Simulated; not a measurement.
# SrLi₂SnS₄: density of states, PBE and LDA

SrLi₂SnS₄ (space group I4̄2m, No. 121), with a = 6.659 Å and c = 7.918 Å. The same cell was run with PBE and LDA. Each set counts from its own valence-band top. Curves are smoothed (Gaussian, σ = 0.1 eV).

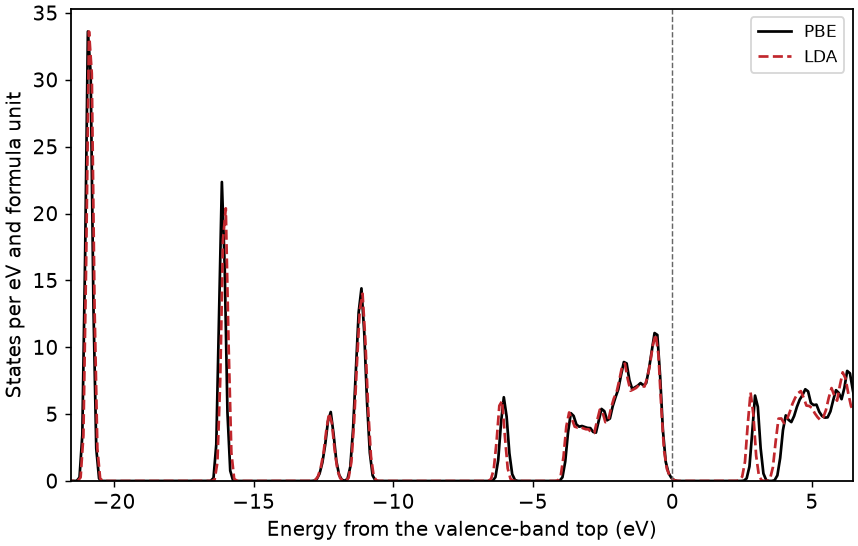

Means are taken over the group of filled bands that holds most of a shell.

| level | gap (eV) | mean energy of filled Sn 4d (eV) | mean energy of filled S 3p (eV) |
| --- | --- | --- | --- |
| PBE | 2.67 | −20.90 | −1.68 |
| LDA | 2.45 | −20.86 | −1.72 |

The gap is 0.22 eV wider with PBE. The mean energies in the table differ by less than 0.1 eV.

The run has no spin–orbit coupling, which matters for Sn.

Unless a measurement is named, the values are calculated.

Wall times of the underlying runs (SCF, bands and DOS, SrLi2SnS4, 8 atoms, k-mesh 6×6×6, cutoff 420 eV, dense mesh 10×10×10), all on 4 threads of Arm Neoverse V2, shared host:

| level | wall time |
| --- | --- |
| PBE | 42 s |
| LDA | 45 s |
